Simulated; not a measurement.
# Sc₂SiO₅: crystal structure

Sc₂SiO₅, monoclinic, space group C2/c (No. 15), a = 13.671 Å, b = 6.429 Å, c = 9.967 Å and β = 121.0°. This is the relaxed structure, by r²SCAN.

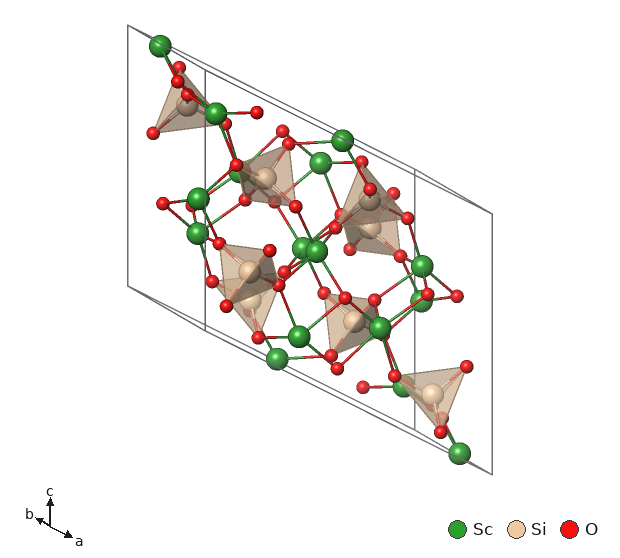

The Si atoms sit inside the shaded polyhedra. The frame is the conventional cell. Atoms beyond the cell are drawn where they complete the neighbours of those inside.

Around each Sc lie six O, 2.00–2.34 Å away. Each Si has four O neighbours, 1.62–1.63 Å away, at the corners of a tetrahedron. No two SiO₄ tetrahedra have an atom in common. The bonds link all atoms into one three-dimensional net.

The conventional cell holds 8 formula units in 750.7 Å³, which makes a density of 3.50 g/cm³. The run says nothing on whether this crystal structure is the stable one.

The run (cell relaxation, r2SCAN, Sc2SiO5, 32 atoms, k-mesh 5×5×3, cutoff 500 eV) took 4.6 min on 4 threads of Arm Neoverse V1, shared host.
